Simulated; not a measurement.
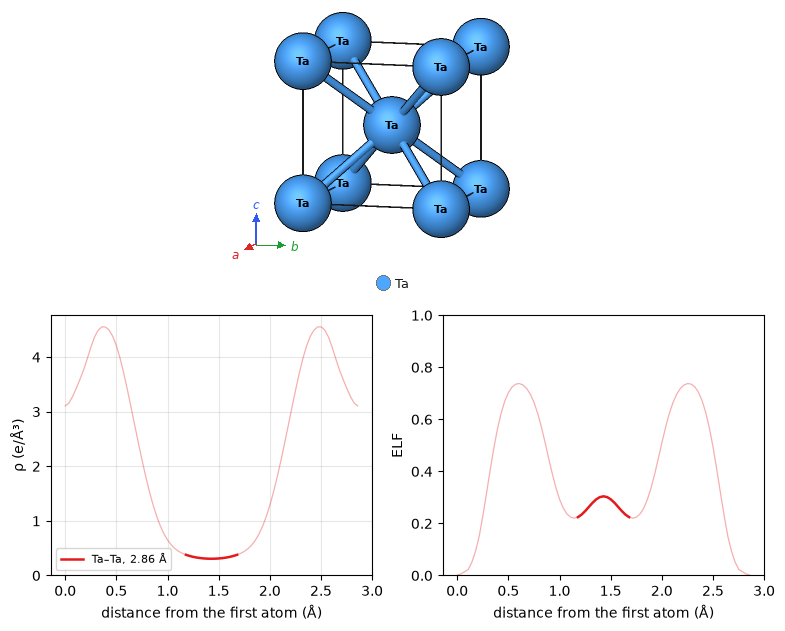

The picture shows: Ta. Valence pseudo-density and electron localisation function along straight lines between neighbouring atoms. Thin, pale parts lie inside the atomic spheres. The structure is drawn too.

Space group Im-3m; computed pressure about −4 GPa in this cell.

Computed with Kohn-Sham DFT of a periodic cell, PBEsol, spin-orbit coupling, built-in PAW.

In a PAW calculation such maps are meaningful between the atoms, not at the nuclei.

What can be read from the curves?

Ta–Ta (2.86 Å): the density is about 0.31 e/Å³ at the midpoint; the ELF is about 0.30 at the midpoint.

The PBEsol band structure with spin-orbit coupling behind this took 5.5 s on 2 threads of Arm Neoverse V1, with a peak memory of 0.35 GiB. The host was shared with other jobs. The program was a development build.
